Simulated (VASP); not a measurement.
**Run report: C, geometry relaxation (part 1 of 3)**

C (P6₃/mmc, 4 atoms in the cell), computed with Kohn-Sham DFT of a periodic cell, LDA, VASP PAW LDA potentials, recommended, no spin polarisation (VASP 6.6.1).

The structure derives from an entry of the Crystallography Open Database.

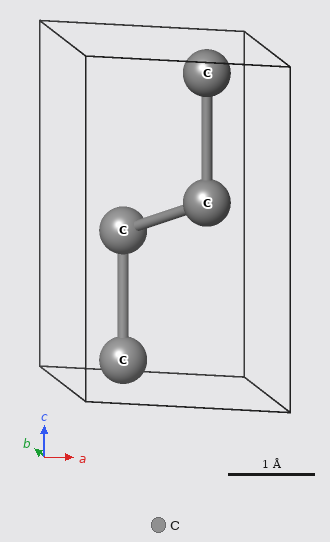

*The starting structure (ball-and-stick view of the cell of the calculation, seen slightly off an axis). An atom can appear more than once, as a periodic image.*

Near neighbours in the periodic cell (some may lie outside the picture): C has 4 C at 1.54 Å.

**Results in brief**

| quantity | value |
| --- | --- |
| outcome | converged |
| space group (tolerance 0.01 Å) | P6₃/mmc (194) |
| electrons treated | 16 |
| free energy | −40.4069 eV |
| gap on the k-point mesh | 3.24 eV |
| pressure | −0.10 GPa |
| final volume | 22.13 Å³ |
| largest force (length of the vector) at the end | 0.001 eV/Å |
| final cell | a = 2.485 Å, b = 2.485 Å, c = 4.138 Å, α = 90.00°, β = 90.00°, γ = 120.00° |
| hardware | 2 threads of AMD EPYC (Zen 3), 360 GiB of memory available, shared host |

**INCAR**
```
PREC     = Accurate       # precision mode
ENCUT    = 600            # plane-wave cutoff, eV
EDIFF    = 1E-6           # SCF threshold, eV
ISMEAR   = 0              # smearing method
SIGMA    = 0.02           # smearing width, eV
LREAL    = F              # projectors in reciprocal space
LASPH    = T              # aspherical terms in the spheres
NELM     = 100            # most SCF steps
ALGO     = Normal         # electronic algorithm
ISIF     = 3              # what is computed and relaxed
LWAVE    = F              # write WAVECAR
LCHARG   = F              # write CHGCAR
IBRION   = 2              # ionic algorithm
NSW      = 60             # ionic steps
EDIFFG   = -0.005         # ionic threshold
KPAR     = 2
```

**KPOINTS**
```
Automatic mesh
0
Gamma
  10 10 6
```

**POSCAR**
```
C
1.0
    2.5221000000      0.0000000000      0.0000000000
   -1.2610500000      2.1842026709      0.0000000000
    0.0000000000      0.0000000000      4.1186000000
C
4
Direct
    0.6666666667      0.3333333333      0.9375000000
    0.3333333333      0.6666666667      0.4375000000
    0.6666666667      0.3333333333      0.5625000000
    0.3333333333      0.6666666667      0.0625000000
```

Launched with:
```bash
cat potpaw_LDA.64/C/POTCAR > POTCAR
mpirun -np 2 vasp_std > vasp.out
```

**OSZICAR**
```
N       E                     dE             d eps       ncg     rms          rms(c)
DAV:   1     0.327636006339E+02    0.32764E+02   -0.94491E+03  1344   0.145E+03
DAV:   2    -0.395442116697E+02   -0.72308E+02   -0.67115E+02  1904   0.234E+02
DAV:   3    -0.419522256970E+02   -0.24080E+01   -0.23935E+01  1772   0.397E+01
DAV:   4    -0.419757301885E+02   -0.23504E-01   -0.23480E-01  1680   0.435E+00
DAV:   5    -0.419762022447E+02   -0.47206E-03   -0.47155E-03  1752   0.544E-01    0.800E+00
DAV:   6    -0.407827835633E+02    0.11934E+01   -0.82799E-01  1460   0.714E+00    0.464E+00
DAV:   7    -0.403644770229E+02    0.41831E+00   -0.94442E-01  1544   0.771E+00    0.988E-01
DAV:   8    -0.403634843178E+02    0.99271E-03   -0.17214E-02  1660   0.117E+00    0.436E-02
DAV:   9    -0.403634712638E+02    0.13054E-04   -0.26833E-04  1620   0.146E-01    0.252E-02
DAV:  10    -0.403634774043E+02   -0.61405E-05   -0.12273E-05  1660   0.307E-02    0.532E-03
DAV:  11    -0.403634766803E+02    0.72401E-06   -0.16578E-06  1288   0.106E-02
   1 F= -.40363477E+02 E0= -.40363477E+02  d E =-.403635E+02
       N       E                     dE             d eps       ncg     rms          rms(c)
DAV:   1    -0.404396130069E+02   -0.76136E-01   -0.63283E+00  1572   0.254E+01    0.187E+00
DAV:   2    -0.403718830941E+02    0.67730E-01   -0.17452E-01  1664   0.403E+00    0.111E+00
DAV:   3    -0.403383773448E+02    0.33506E-01   -0.63328E-02  1608   0.235E+00    0.905E-02
DAV:   4    -0.403385940669E+02   -0.21672E-03   -0.35957E-03  1592   0.523E-01    0.951E-02
DAV:   5    -0.403385277870E+02    0.66280E-04   -0.14277E-04  1592   0.117E-01    0.248E-02
DAV:   6    -0.403385236098E+02    0.41771E-05   -0.15045E-05  1620   0.377E-02    0.416E-03
DAV:   7    -0.403385236123E+02   -0.25034E-08   -0.33370E-07   996   0.549E-03
   2 F= -.40338524E+02 E0= -.40338524E+02  d E =0.249531E-01
       N       E                     dE             d eps       ncg     rms          rms(c)
DAV:   1    -0.404382711887E+02   -0.99748E-01   -0.18991E+00  1508   0.136E+01    0.102E+00
DAV:   2    -0.404171967164E+02    0.21074E-01   -0.49867E-02  1684   0.219E+00    0.612E-01
DAV:   3    -0.404067926735E+02    0.10404E-01   -0.20297E-02  1596   0.133E+00    0.508E-02
DAV:   4    -0.404068602157E+02   -0.67542E-04   -0.11704E-03  1592   0.299E-01    0.513E-02
DAV:   5    -0.404068377691E+02    0.22447E-04   -0.39444E-05  1560   0.606E-02    0.760E-03
DAV:   6    -0.404068375278E+02    0.24129E-06   -0.25818E-06  1448   0.151E-02
   3 F= -.40406838E+02 E0= -.40406838E+02  d E =-.433608E-01
       N       E                     dE             d eps       ncg     rms          rms(c)
DAV:   1    -0.404068480396E+02   -0.10271E-04   -0.49811E-04  1520   0.221E-01    0.163E-02
DAV:   2    -0.404068427030E+02    0.53367E-05   -0.13303E-05  1688   0.355E-02    0.984E-03
DAV:   3    -0.404068400818E+02    0.26211E-05   -0.51108E-06  1584   0.211E-02    0.816E-04
DAV:   4    -0.404068400972E+02   -0.15355E-07   -0.27699E-07   780   0.473E-03
   4 F= -.40406840E+02 E0= -.40406840E+02  d E =-.433634E-01
       N       E                     dE             d eps       ncg     rms          rms(c)
DAV:   1    -0.404066537675E+02    0.18631E-03   -0.27244E-02  1448   0.157E+00    0.253E-02
DAV:   2    -0.404066722936E+02   -0.18526E-04   -0.26399E-04  1648   0.146E-01    0.178E-02
DAV:   3    -0.404066674144E+02    0.48792E-05   -0.94021E-06  1584   0.314E-02    0.183E-03
DAV:   4    -0.404066674859E+02   -0.71452E-07   -0.88884E-07   964   0.855E-03
   5 F= -.40406667E+02 E0= -.40406667E+02  d E =0.172611E-03
       N       E                     dE             d eps       ncg     rms          rms(c)
DAV:   1    -0.404068796303E+02   -0.21222E-03   -0.12823E-02  1440   0.108E+00    0.175E-02
DAV:   2    -0.404068882764E+02   -0.86461E-05   -0.12460E-04  1656   0.101E-01    0.122E-02
DAV:   3    -0.404068859417E+02    0.23347E-05   -0.45891E-06  1576   0.219E-02    0.119E-03
DAV:   4    -0.404068859762E+02   -0.34491E-07   -0.43202E-07   864   0.600E-03
   6 F= -.40406886E+02 E0= -.40406886E+02  d E =-.458790E-04
       N       E                     dE             d eps       ncg     rms          rms(c)
DAV:   1    -0.404068911924E+02   -0.52507E-05   -0.22750E-04  1492   0.153E-01    0.126E-02
DAV:   2    -0.404068884471E+02    0.27453E-05   -0.50404E-06  1632   0.212E-02    0.718E-03
DAV:   3    -0.404068872405E+02    0.12066E-05   -0.23321E-06  1224   0.133E-02    0.719E-04
DAV:   4    -0.404068872452E+02   -0.46834E-08   -0.10682E-07   692   0.336E-03
   7 F= -.40406887E+02 E0= -.40406887E+02  d E =-.126898E-05
```

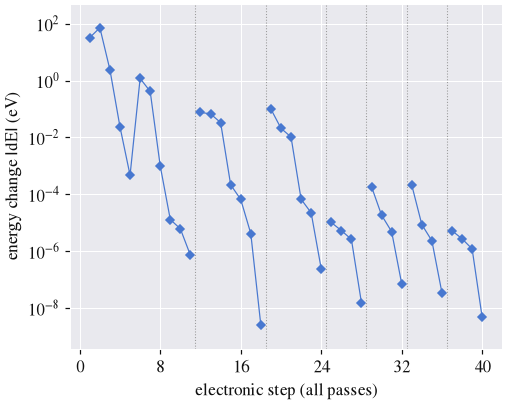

*Convergence of the self-consistent field: energy change |dE| against the electronic step. Each stretch between dotted lines is the SCF of one geometry step of a relaxation.*

The 7 ionic steps take 4 to 11 electronic steps each. The density is held fixed in the first few steps, and dE rises again when its update begins.

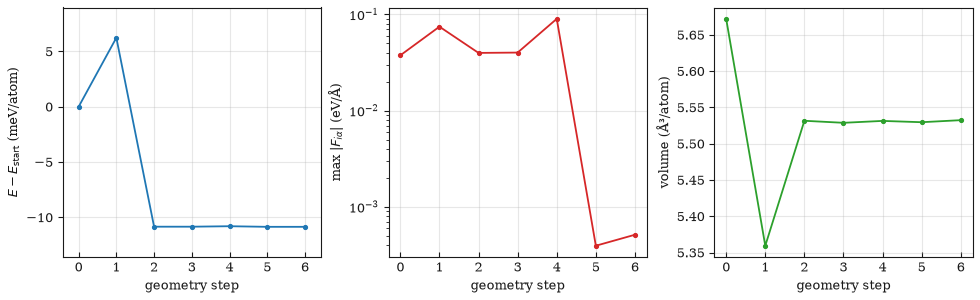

*Progress of the relaxation, step by step (steps are counted from 0).*

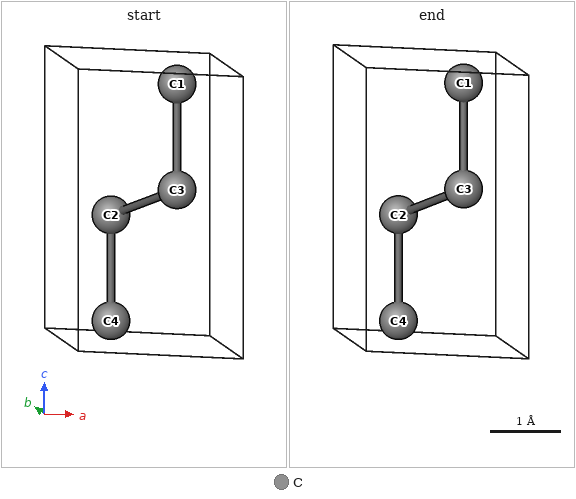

*Before (left) and after (right) the relaxation, at one scale (ball-and-stick view of the cell of the calculation, seen slightly off an axis).*

After 6 geometry steps the energy has fallen by 10.9 meV per atom. The largest force component goes from 0.038 to 0.00051 eV/Å. No atom moves by more than 0.005 Å relative to the cell. The drawn cell changes as follows: a = b 2.522 → 2.485 Å (−1.5 %), c 4.119 → 4.138 Å (+0.5 %); the volume changes by −2.5 %. Among the contacts that change: C1–C4 1.544 → 1.526 Å, C1–C3 1.544 → 1.549 Å. The space group stays P6_3/mmc (No. 194). (Atoms are counted from 1 in the order of the input.)

**Parts of OUTCAR**
```
PREC = Accurate
   ENCUT = 600
   EDIFF = 1E-6
   ISMEAR = 0
   LREAL = F
   LASPH = T
   NELM = 100
   ISIF = 3
   IBRION = 2
   NSW = 60
   EDIFFG = -0.005

 ion  position               nearest neighbor table
   1  0.667  0.333  0.938-   4 1.54   4 1.54   4 1.54   3 1.54
   2  0.333  0.667  0.438-   3 1.54   3 1.54   3 1.54   4 1.54
   3  0.667  0.333  0.562-   2 1.54   2 1.54   2 1.54   1 1.54
   4  0.333  0.667  0.062-   1 1.54   1 1.54   1 1.54   2 1.54

  LATTYP: Found a hexagonal cell.
 ALAT       =     2.5221000000
 C/A-ratio  =     1.6330042425

  Lattice vectors:

 A1 = (   2.5221000000,   0.0000000000,   0.0000000000)
 A2 = (  -1.2610500000,   2.1842026709,   0.0000000000)
 A3 = (   0.0000000000,   0.0000000000,   4.1186000000)

Analysis of symmetry for initial positions (statically):
=====================================================================
 Subroutine PRICEL returns:
 Original cell was already a primitive cell.

 Routine SETGRP: Setting up the symmetry group for a
 hexagonal supercell.

 Subroutine GETGRP returns: Found 24 space group operations
 (whereof 12 operations were pure point group operations)
 out of a pool of 24 trial point group operations.

The static configuration has the point symmetry D_3d.
 The point group associated with its full space group is D_6h.

Analysis of symmetry for dynamics (positions and initial velocities):
=====================================================================
 Subroutine PRICEL returns:
 Original cell was already a primitive cell.

 Routine SETGRP: Setting up the symmetry group for a
 hexagonal supercell.

 Subroutine GETGRP returns: Found 24 space group operations
 (whereof 12 operations were pure point group operations)
 out of a pool of 24 trial point group operations.

The dynamic configuration has the point symmetry D_3d.
 The point group associated with its full space group is D_6h.

 Subroutine INISYM returns: Found 24 space group operations
 (whereof 12 operations are pure point group operations),
 and found     1 'primitive' translations

----------------------------------------------------------------------------------------

                                     Primitive cell

  volume of cell :      22.6885

  direct lattice vectors                    reciprocal lattice vectors
     2.522100000  0.000000000  0.000000000     0.396494984  0.228916486  0.000000000
    -1.261050000  2.184202671  0.000000000     0.000000000  0.457832972  0.000000000
     0.000000000  0.000000000  4.118600000     0.000000000  0.000000000  0.242800952

  length of vectors
     2.522100000  2.522100000  4.118600000     0.457832972  0.457832972  0.242800952

  position of ions in fractional coordinates (direct lattice)
     0.666666667  0.333333333  0.937500000
     0.333333333  0.666666667  0.437500000
     0.666666667  0.333333333  0.562500000
     0.333333333  0.666666667  0.062500000

  ion indices of the primitive-cell ions
   primitive index   ion index
                 1           1
                 2           2
                 3           3
                 4           4

----------------------------------------------------------------------------------------

 KPOINTS: Automatic mesh

Automatic generation of k-mesh.
 Grid dimensions read from file:
 generate k-points for:   10   10    6

 Generating k-lattice:

  Cartesian coordinates                     Fractional coordinates (reciprocal lattice)
     0.039649498  0.022891649  0.000000000     0.100000000  0.000000000  0.000000000
     0.000000000  0.045783297  0.000000000     0.000000000  0.100000000  0.000000000
     0.000000000  0.000000000  0.040466825     0.000000000  0.000000000  0.166666667

  Length of vectors
     0.045783297  0.045783297  0.040466825

  Shift w.r.t. Gamma in fractional coordinates (k-lattice)
     0.000000000  0.000000000  0.000000000

 Subroutine IBZKPT returns following result:
 ===========================================

 Found     56 irreducible k-points:

 Following reciprocal coordinates:
            Coordinates               Weight
  0.000000  0.000000  0.000000      1.000000
  0.100000  0.000000  0.000000      6.000000
  0.200000  0.000000  0.000000      6.000000
  0.300000  0.000000  0.000000      6.000000
  0.400000  0.000000  0.000000      6.000000
  0.500000  0.000000  0.000000      3.000000
  0.100000  0.100000  0.000000      6.000000
  0.200000  0.100000  0.000000     12.000000
  0.300000  0.100000  0.000000     12.000000
  0.400000  0.100000  0.000000     12.000000
  0.200000  0.200000  0.000000      6.000000
  0.300000  0.200000  0.000000     12.000000
  0.400000  0.200000  0.000000      6.000000
  0.300000  0.300000  0.000000      6.000000
  0.000000  0.000000  0.166667      2.000000
  0.100000  0.000000  0.166667     12.000000
  0.200000  0.000000  0.166667     12.000000
  0.300000  0.000000  0.166667     12.000000
  0.400000  0.000000  0.166667     12.000000
  0.500000  0.000000  0.166667      6.000000
  0.100000  0.100000  0.166667     12.000000
  0.200000  0.100000  0.166667     24.000000
  0.300000  0.100000  0.166667     24.000000
  0.400000  0.100000  0.166667     24.000000
 [... further k-points ...]
   k-points           NKPTS =     56   k-points in BZ     NKDIM =     56   number of bands    NBANDS=     12
   number of dos      NEDOS =    301   number of ions     NIONS =      4
   total plane-waves  NPLWV =  14400
   dimension x,y,z NGX =    20 NGY =   20 NGZ =   36
   dimension x,y,z NGXF=    40 NGYF=   40 NGZF=   72
   ions per type =               4
   NGX,Y,Z   is equivalent  to a cutoff of  13.18, 13.18, 14.53 a.u.
   NGXF,Y,Z  is equivalent  to a cutoff of  26.37, 26.37, 29.06 a.u.
 SYSTEM =  unknown system
   PREC   = accura    normal or accurate (medium, high low for compatibility)
   ISTART =      0    job   : 0-new  1-cont  2-samecut
   ICHARG =      2    charge: 1-file 2-atom 10-const
   ISPIN  =      1    spin polarized calculation?
   LNONCOLLINEAR =      F non collinear calculations
   LSORBIT =      F    spin-orbit coupling
   LASPH  =      T    aspherical Exc in radial PAW
   ENCUT  =  600.0 eV  44.10 Ry    6.64 a.u.   5.04  5.04  8.23*2*pi/ulx,y,z
   NELM   =    100;   NELMIN=  2; NELMDL= -5     # of ELM steps
   EDIFF  = 0.1E-05   stopping-criterion for ELM
   LREAL  =      F    real-space projection
   EDIFFG = -.5E-02   stopping-criterion for IOM
   NSW    =     60    number of steps for IOM
   IBRION =      2    ionic relax: 0-MD 1-quasi-New 2-CG
   NFREE  =      1    steps in history (QN), initial steepest desc. (CG)
   ISIF   =      3    stress and relaxation
   ISYM   =      2    0-nonsym 1-usesym 2-fastsym
   POTIM  = 0.5000    time-step for ionic-motion
   TEBEG  =    0.0;   TEEND  =   0.0 temperature during run
   PSTRESS=    0.0 pullay stress
   NELECT =      16.0000    total number of electrons
   NUPDOWN=      -1.0000    fix difference up-down
   EMIN   =  10.00;   EMAX   =-10.00  energy-range for DOS
   EFERMI =   0.00;   METHOD = LEGACY
   ISMEAR =     0;   SIGMA  =   0.02  broadening in eV -4-tet -1-fermi 0-gaus
   EFERMI_NEDOS =   21; number of points for ismear=-14 and -15
   IALGO  =     38    algorithm
   IMIX   =      4    mixing-type and parameters
     AMIX     =   0.40;   BMIX     =  1.00
     AMIX_MAG =   1.60;   BMIX_MAG =  1.00
  volume/ion in A,a.u.               =       5.67        38.28
  Fermi-wavevector in a.u.,A,eV,Ry     =   1.457180  2.753671 28.890252  2.123374
  Thomas-Fermi vector in A             =   2.574012
   LORBIT       =      0    0 simple, 1 ext, 2 COOP (PROOUT), +10 PAW based schemes
   GGA     = CA    functional components
   LHFCALC =     F    Hartree Fock is set to
   AEXX    =    0.0000 exact exchange contribution
   IVDW    =     0    specifies the selected vdW correction
   LEPSILON=     F    determine dielectric tensor
   LRPA    =     F    only Hartree local field effects (RPA)
 conjugate gradient relaxation of ions
 non-spin polarized calculation
 Gauss-broadening in eV      SIGMA  =   0.02
  energy-cutoff  :      600.00
  volume of cell :       22.69
 maximum number of plane-waves:       774
   NGX = 11   NGY = 11   NGZ = 17

--------------------------------------- Ionic step        1  -------------------------------------------

 number of electron      16.0000000 magnetization

 Free energy of the ion-electron system (eV)
  ---------------------------------------------------
  ext. energy  EPLUGINS =         0.00000000
  ---------------------------------------------------
  free energy    TOTEN  =       -40.36347668 eV

  energy without entropy =      -40.36347668  energy(sigma->0) =      -40.36347668

------------------------ aborting loop because EDIFF is reached ----------------------------------------

  FORCE on cell =-STRESS in cart. coord.  units (eV):
  Direction    XX          YY          ZZ          XY          YZ          ZX
  --------------------------------------------------------------------------------------
  -------------------------------------------------------------------------------------
  Total       -2.7265847     -2.7265847      0.8481840      0.0000000      0.0000000      0.0000000
  in kB     -192.5416656   -192.5416656     59.8957210      0.0000000      0.0000000      0.0000000
  external PRESSURE =    -108.3958701 kB  Pullay stress =       0.0000000 kB

 VOLUME and BASIS-vectors are now :
 -----------------------------------------------------------------------------
  energy-cutoff  :      600.00
  volume of cell :       22.69
      direct lattice vectors                 reciprocal lattice vectors
     2.522100000  0.000000000  0.000000000     0.396494984  0.228916486  0.000000000
    -1.261050000  2.184202671  0.000000000     0.000000000  0.457832972  0.000000000
     0.000000000  0.000000000  4.118600000     0.000000000  0.000000000  0.242800952

 POSITION                                       TOTAL-FORCE (eV/Angst)
 -----------------------------------------------------------------------------------
      1.26105      0.72807      3.86119         0.000000     -0.000000     -0.037537
     -0.00000      1.45614      1.80189        -0.000000      0.000000     -0.037537
      1.26105      0.72807      2.31671         0.000000     -0.000000      0.037537
     -0.00000      1.45614      0.25741        -0.000000      0.000000      0.037537
 -----------------------------------------------------------------------------------
    total drift:                                0.000000     -0.000000      0.000000
```
